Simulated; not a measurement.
# ε₂ of AlN by LDA, PBEsol and r²SCAN

AlN, hexagonal, space group P6₃mc (No. 186); a = 3.113 Å and c = 4.981 Å. The same cell was run with LDA, PBEsol and r²SCAN on 12 × 12 × 7 k-points with the bands interpolated in between, from independent transitions between the bands. The plot shows ε₂ for a field across the optic axis.

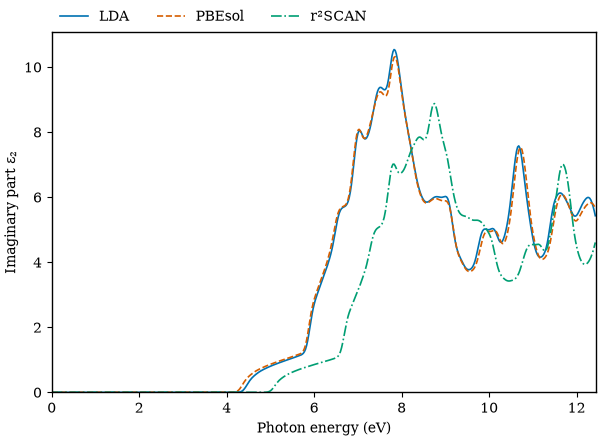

| functional | smallest vertical gap (eV) | ε∞, field across the optic axis |
| --- | --- | --- |
| LDA | 4.24 | 4.67 |
| PBEsol | 4.13 | 4.69 |
| r²SCAN | 4.86 | 4.15 |

r²SCAN opens the widest vertical gap, 4.86 eV, 0.73 eV more than PBEsol, and has the lowest ε∞. Moved up by 0.90 eV, the curve of PBEsol stays within 14 % of the tallest peak from that of r²SCAN. The attraction between electron and hole is left out; it would move strength to lower energies. Local fields are left out. All of these functionals as a rule give too small a gap.

Unless a measurement is named, the values are calculated.

Wall times of the underlying runs (SCF, optical response and bands, AlN, 4 atoms, k-mesh 8×8×5, dense mesh 12×12×7), all on 4 threads of Arm Neoverse V2, shared host:

| level | cutoff | wall time |
| --- | --- | --- |
| PBEsol | 420 eV | 8.6 s |
| LDA | 420 eV | 8.8 s |
| r2SCAN | 500 eV | 15 s |
